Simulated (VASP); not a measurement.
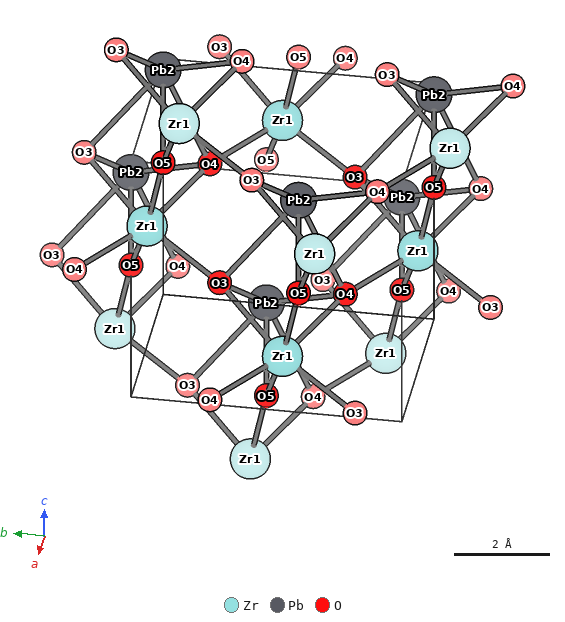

**Figure 1.** The structure (ball-and-stick view of the cell 2 times as large as that of the calculation, set on its symmetry axes, seen at an oblique angle; neighbours outside the cell are drawn fainter; atoms are numbered from 1 in the order of the input).

Born-charge calculation, with input and output: ZrPbO$_{3}$ (part 1 of 2)

- system: ZrPbO$_{3}$ (Amm2, 5 atoms in the cell)
- method: Kohn-Sham DFT of a periodic cell, LDA, VASP PAW LDA potentials, recommended, no spin polarisation (VASP 6.6.1)

The structure derives from a Materials Project entry.

### OSZICAR
```
N       E                     dE             d eps       ncg     rms          rms(c)
DAV:   1     0.441347558126E+03    0.44135E+03   -0.18288E+04  2704   0.145E+03
DAV:   2    -0.670305803593E+01   -0.44805E+03   -0.43673E+03  3166   0.446E+02
DAV:   3    -0.487506467116E+02   -0.42048E+02   -0.41550E+02  3908   0.146E+02
DAV:   4    -0.509639493354E+02   -0.22133E+01   -0.22103E+01  4248   0.279E+01
DAV:   5    -0.510343959145E+02   -0.70447E-01   -0.70437E-01  3874   0.357E+00    0.305E+01
DAV:   6    -0.437985508161E+02    0.72358E+01   -0.44574E+01  3926   0.461E+01    0.133E+01
DAV:   7    -0.436397910931E+02    0.15876E+00   -0.32078E+00  3186   0.108E+01    0.847E+00
DAV:   8    -0.435605061026E+02    0.79285E-01   -0.45260E-01  3884   0.543E+00    0.114E+00
DAV:   9    -0.435513054935E+02    0.92006E-02   -0.92482E-02  4204   0.237E+00    0.395E-01
DAV:  10    -0.435515782816E+02   -0.27279E-03   -0.88246E-03  3622   0.729E-01    0.316E-01
[... 486 further cycles ...]
RMM:  17    -0.363142835367E+00   -0.31225E-07    0.29515E-07  6962   0.409E-04    0.115E-05
RMM:  18    -0.363142867247E+00   -0.31880E-07    0.54104E-07  6905   0.369E-04    0.580E-06
RMM:  19    -0.363142908914E+00   -0.41667E-07   -0.60882E-08  6701   0.342E-04    0.865E-06
RMM:  20    -0.363142946690E+00   -0.37776E-07    0.48583E-07  6703   0.326E-04    0.313E-06
RMM:  21    -0.363142969437E+00   -0.22747E-07   -0.79814E-07  6635   0.316E-04    0.770E-06
RMM:  22    -0.363142972109E+00   -0.26719E-08    0.44953E-07  6391   0.308E-04    0.309E-06
RMM:  23    -0.363142974776E+00   -0.26669E-08   -0.14934E-07  6169   0.303E-04    0.606E-06
RMM:  24    -0.363142977057E+00   -0.22810E-08    0.22084E-07  6239   0.300E-04    0.251E-06
RMM:  25    -0.363142977154E+00   -0.96569E-10   -0.26390E-07  5979   0.297E-04    0.550E-06
RMM:  26    -0.363142979658E+00   -0.25040E-08    0.51321E-08  5924   0.295E-04    0.259E-06
 Linear response finished
```

### Parts of OUTCAR
```
PREC = Accurate
   ENCUT = 350
   EDIFF = 1E-8
   ISMEAR = 0
   LREAL = False
   LASPH = True
   NELM = 60
   ISIF = 2
   GGA = CA
   LEPSILON = True
   IBRION = 8
   NSW = 1

 ion  position               nearest neighbor table
   1  0.500  0.507  0.507-   3 2.00   4 2.00   5 2.06   5 2.06   3 2.18   4 2.18   2 3.34   2 3.34
                             2 3.57   2 3.57   2 3.57   2 3.57   2 3.88   2 3.88
   2  0.000  0.951  0.951-   5 2.33   4 2.62   3 2.62   3 2.62   4 2.62   5 2.98   5 2.98   1 3.34
                             1 3.34   1 3.57   1 3.57   1 3.57   1 3.57   1 3.88   1 3.88
   3  0.500  0.027  0.563-   1 2.00   1 2.18   2 2.62   2 2.62
   4  0.500  0.563  0.027-   1 2.00   1 2.18   2 2.62   2 2.62
   5  0.000  0.558  0.558-   1 2.06   1 2.06   2 2.33   2 2.98   2 2.98

  LATTYP: Found a base centered orthorhombic cell.
 ALAT       =     5.8212800000
 B/A-ratio  =     1.0204284968
 C/A-ratio  =     0.7012409642

  Lattice vectors:

 A1 = (   0.0000000000,   2.9106400000,  -2.9701000000)
 A2 = (   0.0000000000,   2.9106400000,   2.9701000000)
 A3 = (   4.0821200000,   0.0000000000,   0.0000000000)

Analysis of symmetry for initial positions (statically):
=====================================================================
 Subroutine PRICEL returns:
 Original cell was already a primitive cell.

 Routine SETGRP: Setting up the symmetry group for a
 base centered orthorhombic supercell.

 Subroutine GETGRP returns: Found  4 space group operations
 (whereof  4 operations were pure point group operations)
 out of a pool of  8 trial point group operations.

The static configuration has the point symmetry C_2v.

Analysis of symmetry for dynamics (positions and initial velocities):
=====================================================================
 Subroutine PRICEL returns:
 Original cell was already a primitive cell.

 Routine SETGRP: Setting up the symmetry group for a
 base centered orthorhombic supercell.

 Subroutine GETGRP returns: Found  4 space group operations
 (whereof  4 operations were pure point group operations)
 out of a pool of  8 trial point group operations.

The dynamic configuration has the point symmetry C_2v.

 Subroutine INISYM returns: Found  4 space group operations
 (whereof  4 operations are pure point group operations),
 and found     1 'primitive' translations

----------------------------------------------------------------------------------------

                                     Primitive cell

  volume of cell :      70.5790

  direct lattice vectors                    reciprocal lattice vectors
     4.082120000  0.000000000  0.000000000     0.244970750  0.000000000  0.000000000
     0.000000000  2.910640000  2.970100000     0.000000000  0.171783525  0.168344500
     0.000000000 -2.910640000  2.970100000     0.000000000 -0.171783525  0.168344500

  length of vectors
     4.082120000  4.158523683  4.158523683     0.244970750  0.240519127  0.240519127

  position of ions in fractional coordinates (direct lattice)
     0.500000000  0.507110000  0.507110000
     0.000000000  0.951400000  0.951400000
     0.500000000  0.027110000  0.562970000
     0.500000000  0.562970000  0.027110000
     0.000000000  0.558400000  0.558400000

  ion indices of the primitive-cell ions
   primitive index   ion index
                 1           1
                 2           2
                 3           3
                 4           4
                 5           5

----------------------------------------------------------------------------------------

 KPOINTS: Automatic mesh

Automatic generation of k-mesh.
 Grid dimensions read from file:
 generate k-points for:    6    6    6

 Generating k-lattice:

  Cartesian coordinates                     Fractional coordinates (reciprocal lattice)
     0.040828458  0.000000000  0.000000000     0.166666667  0.000000000  0.000000000
     0.000000000  0.028630588  0.028057417     0.000000000  0.166666667  0.000000000
     0.000000000 -0.028630588  0.028057417     0.000000000  0.000000000  0.166666667

  Length of vectors
     0.040828458  0.040086521  0.040086521

  Shift w.r.t. Gamma in fractional coordinates (k-lattice)
     0.000000000  0.000000000  0.000000000

 Subroutine IBZKPT returns following result:
 ===========================================

 Found     52 irreducible k-points:

 Following reciprocal coordinates:
            Coordinates               Weight
  0.000000  0.000000  0.000000      1.000000
  0.166667  0.000000  0.000000      2.000000
  0.333333  0.000000  0.000000      2.000000
  0.500000  0.000000  0.000000      1.000000
  0.000000  0.166667 -0.000000      4.000000
  0.166667  0.166667 -0.000000      8.000000
  0.333333  0.166667 -0.000000      8.000000
  0.500000  0.166667 -0.000000      4.000000
  0.000000  0.333333 -0.000000      4.000000
  0.166667  0.333333 -0.000000      8.000000
  0.333333  0.333333 -0.000000      8.000000
  0.500000  0.333333 -0.000000      4.000000
  0.000000  0.500000  0.000000      2.000000
  0.166667  0.500000  0.000000      4.000000
  0.333333  0.500000  0.000000      4.000000
  0.500000  0.500000  0.000000      2.000000
  0.000000  0.166667  0.166667      2.000000
  0.166667  0.166667  0.166667      4.000000
  0.333333  0.166667  0.166667      4.000000
  0.500000  0.166667  0.166667      2.000000
  0.000000  0.333333  0.166667      4.000000
  0.166667  0.333333  0.166667      8.000000
  0.333333  0.333333  0.166667      8.000000
  0.500000  0.333333  0.166667      4.000000
 [... further k-points ...]
   k-points           NKPTS =     52   k-points in BZ     NKDIM =     52   number of bands    NBANDS=     26
   number of dos      NEDOS =    301   number of ions     NIONS =      5
   total plane-waves  NPLWV =  21952
   dimension x,y,z NGX =    28 NGY =   28 NGZ =   28
   dimension x,y,z NGXF=    56 NGYF=   56 NGZF=   56
   ions per type =               1   1   3
   NGX,Y,Z   is equivalent  to a cutoff of  11.40, 11.19, 11.19 a.u.
   NGXF,Y,Z  is equivalent  to a cutoff of  22.81, 22.39, 22.39 a.u.
 SYSTEM =  unknown system
   PREC   = accura    normal or accurate (medium, high low for compatibility)
   ISTART =      0    job   : 0-new  1-cont  2-samecut
   ICHARG =      2    charge: 1-file 2-atom 10-const
   ISPIN  =      1    spin polarized calculation?
   LNONCOLLINEAR =      F non collinear calculations
   LSORBIT =      F    spin-orbit coupling
   LASPH  =      T    aspherical Exc in radial PAW
   ENCUT  =  350.0 eV  25.72 Ry    5.07 a.u.   6.23  6.34  6.34*2*pi/ulx,y,z
   NELM   =     60;   NELMIN=  2; NELMDL= -5     # of ELM steps
   EDIFF  = 0.1E-07   stopping-criterion for ELM
   LREAL  =      F    real-space projection
   EDIFFG = 0.1E-06   stopping-criterion for IOM
   NSW    =      1    number of steps for IOM
   IBRION =      8    ionic relax: 0-MD 1-quasi-New 2-CG
   NFREE  =      0    steps in history (QN), initial steepest desc. (CG)
   ISIF   =      2    stress and relaxation
   ISYM   =      2    0-nonsym 1-usesym 2-fastsym
   POTIM  = 0.5000    time-step for ionic-motion
   TEBEG  =    0.0;   TEEND  =   0.0 temperature during run
   PSTRESS=    0.0 pullay stress
   NELECT =      44.0000    total number of electrons
   NUPDOWN=      -1.0000    fix difference up-down
   EMIN   =  10.00;   EMAX   =-10.00  energy-range for DOS
   EFERMI =   0.00;   METHOD = LEGACY
   ISMEAR =     0;   SIGMA  =   0.02  broadening in eV -4-tet -1-fermi 0-gaus
   EFERMI_NEDOS =   21; number of points for ismear=-14 and -15
   IALGO  =     38    algorithm
   IMIX   =      4    mixing-type and parameters
     AMIX     =   0.40;   BMIX     =  1.00
     AMIX_MAG =   1.60;   BMIX_MAG =  1.00
  volume/ion in A,a.u.               =      14.12        95.26
  Fermi-wavevector in a.u.,A,eV,Ry     =   1.398515  2.642811 26.610895  1.955846
  Thomas-Fermi vector in A             =   2.521666
   LORBIT       =      0    0 simple, 1 ext, 2 COOP (PROOUT), +10 PAW based schemes
   GGA     = CA    functional components
   LHFCALC =     F    Hartree Fock is set to
   AEXX    =    0.0000 exact exchange contribution
   IVDW    =     0    specifies the selected vdW correction
   LEPSILON=     T    determine dielectric tensor
   LRPA    =     F    only Hartree local field effects (RPA)
 non-spin polarized calculation
 Gauss-broadening in eV      SIGMA  =   0.02
  energy-cutoff  :      350.00
  volume of cell :       70.58
 maximum number of plane-waves:      1068
 NGX is ok and might be reduce to    28
   NGX = 13   NGY = 13   NGZ = 13

--------------------------------------- Ionic step        1  -------------------------------------------

 number of electron      44.0000016 magnetization

 E-fermi :   5.7257     XC(G=0): -11.4649     alpha+bet :-13.6500

 val. band max:        5.5394236940   @ k =   0.5000   0.0000   0.0000
 cond. band min:       8.1053484127   @ k =   0.0000   0.5000   0.0000
 fundamental gap:      2.5659247187
 Fermi energy:         5.7257117358

 k-point     1 :       0.0000    0.0000    0.0000
  band No.  band energies     occupation
      1     -41.4479      2.00000
      2     -19.8562      2.00000
      3     -19.8380      2.00000
      4     -19.8042      2.00000
      5     -11.7538      2.00000
      6     -11.1702      2.00000
      7     -10.7592      2.00000
      8      -9.8586      2.00000
      9      -9.8338      2.00000
     10      -9.7948      2.00000
     11      -9.6916      2.00000
     12      -9.4886      2.00000
     13      -0.5583      2.00000
     14       2.3617      2.00000
     15       2.4911      2.00000
     16       2.6533      2.00000
     17       3.8520      2.00000
     18       4.0777      2.00000
     19       4.0901      2.00000
     20       4.1357      2.00000
     21       4.2096      2.00000
     22       4.7980      2.00000
     23       8.9076      0.00000
     24       9.4967      0.00000
     25       9.6927      0.00000
     26      10.9263      0.00000

 k-point     2 :       0.1667    0.0000    0.0000
  band No.  band energies     occupation
      1     -41.4466      2.00000
      2     -19.9451      2.00000
      3     -19.8358      2.00000
      4     -19.7983      2.00000
      5     -11.5413      2.00000
      6     -11.0976      2.00000
      7     -10.7721      2.00000
      8      -9.8577      2.00000
      9      -9.8568      2.00000
     10      -9.7856      2.00000
     11      -9.6482      2.00000
     12      -9.4697      2.00000
     13      -0.9001      2.00000
     14       2.3012      2.00000
     15       2.4533      2.00000
     16       2.6347      2.00000
     17       3.8406      2.00000
     18       3.9112      2.00000
     19       3.9155      2.00000
     20       3.9721      2.00000
     21       4.3949      2.00000
     22       4.7629      2.00000
     23       9.4128      0.00000
     24       9.4390      0.00000
     25       9.7468      0.00000
     26      11.1847      0.00000

 k-point     3 :       0.3333    0.0000    0.0000
  band No.  band energies     occupation
      1     -41.4441      2.00000
      2     -20.1089      2.00000
      3     -19.8323      2.00000
      4     -19.7928      2.00000
      5     -11.2422      2.00000
      6     -10.8409      2.00000
      7     -10.8031      2.00000
      8      -9.8800      2.00000
      9      -9.8497      2.00000
     10      -9.7555      2.00000
     11      -9.5896      2.00000
     12      -9.4178      2.00000
     13      -1.4167      2.00000
     14       1.5366      2.00000
     15       2.4518      2.00000
     16       2.5405      2.00000
     17       3.4936      2.00000
     18       3.6400      2.00000
     19       3.7456      2.00000
     20       4.0482      2.00000
     21       4.7429      2.00000
     22       4.9291      2.00000
     23       9.4424      0.00000
     24       9.8097      0.00000
     25      10.0855      0.00000
     26      10.2475      0.00000

 k-point     4 :       0.5000    0.0000    0.0000
  band No.  band energies     occupation
      1     -41.4428      2.00000
      2     -20.1855      2.00000
      3     -19.8303      2.00000
      4     -19.7902      2.00000
      5     -11.1606      2.00000
      6     -10.8155      2.00000
      7     -10.6524      2.00000
      8      -9.8848      2.00000
      9      -9.8437      2.00000
     10      -9.7325      2.00000
     11      -9.5654      2.00000
     12      -9.3725      2.00000
     13      -1.6189      2.00000
     14       1.0830      2.00000
     15       2.4137      2.00000
     16       2.4739      2.00000
     17       3.2947      2.00000
     18       3.5397      2.00000
     19       3.6753      2.00000
     20       4.0678      2.00000
     21       4.7509      2.00000
     22       5.5394      2.00000
     23       8.6221      0.00000
     24       9.8317      0.00000
     25      10.4263      0.00000
     26      10.5557      0.00000

 k-point     5 :       0.0000    0.1667   -0.0000
  band No.  band energies     occupation
      1     -41.4470      2.00000
      2     -19.8949      2.00000
      3     -19.8546      2.00000
      4     -19.8143      2.00000
      5     -11.6950      2.00000
      6     -11.0849      2.00000
      7     -10.6473      2.00000
      8      -9.8553      2.00000
      9      -9.8361      2.00000
     10      -9.7972      2.00000
     11      -9.6818      2.00000
     12      -9.4842      2.00000
     13      -0.8425      2.00000
     14       2.3280      2.00000
     15       2.4538      2.00000
     16       2.6961      2.00000
     17       3.6350      2.00000
     18       3.9046      2.00000
     19       4.0009      2.00000
     20       4.1959      2.00000
     21       4.2551      2.00000
     22       4.6295      2.00000
     23       9.0883      0.00000
     24       9.7789      0.00000
     25       9.8223      0.00000
     26      10.3535      0.00000

 [... the levels of 18 k-points are left out ...]

 k-point    24 :       0.5000    0.3333    0.1667
  band No.  band energies     occupation
      1     -41.4391      2.00000
      2     -20.1750      2.00000
      3     -20.0057      2.00000
      4     -19.8682      2.00000
      5     -10.8696      2.00000
      6     -10.6634      2.00000
      7     -10.4055      2.00000
      8      -9.8454      2.00000
      9      -9.8060      2.00000
     10      -9.5843      2.00000
     11      -9.3372      2.00000
     12      -9.3315      2.00000
     13      -1.8879      2.00000
     14       1.1331      2.00000
     15       1.3825      2.00000
     16       1.8627      2.00000
     17       2.2291      2.00000
     18       3.4757      2.00000
     19       3.5232      2.00000
     20       4.2668      2.00000
     21       4.4320      2.00000
     22       4.7386      2.00000
     23       9.7323      0.00000
     24       9.9954      0.00000
     25      10.9590      0.00000
     26      11.0647      0.00000

 [... further k-points ...]

  FORCE on cell =-STRESS in cart. coord.  units (eV):
  Direction    XX          YY          ZZ          XY          YZ          ZX
  --------------------------------------------------------------------------------------
  -------------------------------------------------------------------------------------
  Total       -5.5741240     -5.6683804     -5.5678496      0.0000000      0.0000000      0.0000000
  in kB     -126.5353529   -128.6750203   -126.3929209      0.0000000      0.0000000      0.0000000
  external PRESSURE =    -127.2010980 kB  Pullay stress =       0.0000000 kB

 VOLUME and BASIS-vectors are now :
 -----------------------------------------------------------------------------
  energy-cutoff  :      350.00
  volume of cell :       70.58
      direct lattice vectors                 reciprocal lattice vectors
     4.082120000  0.000000000  0.000000000     0.244970750  0.000000000  0.000000000
     0.000000000  2.910640000  2.970100000     0.000000000  0.171783525  0.168344500
     0.000000000 -2.910640000  2.970100000     0.000000000 -0.171783525  0.168344500

 POSITION                                       TOTAL-FORCE (eV/Angst)
 -----------------------------------------------------------------------------------
      2.04106      0.00000      3.01233         0.000000      0.000000     -0.005443
      0.00000      0.00000      5.65151         0.000000      0.000000     -0.008304
      2.04106     -1.55970      1.75260         0.000000      0.047904      0.026293
      2.04106      1.55970      1.75260         0.000000     -0.047904      0.026293
      0.00000      0.00000      3.31701         0.000000      0.000000     -0.038839
 -----------------------------------------------------------------------------------
    total drift:                                0.000000     -0.000001      0.000241
```

The VASP run behind this (5 atoms in its input) took 41 min (wall time) on one MPI rank of Intel Xeon Platinum 8488C (Sapphire Rapids). The command was `mpirun -np 1 vasp_std > vasp.out`. The host was shared with other jobs.
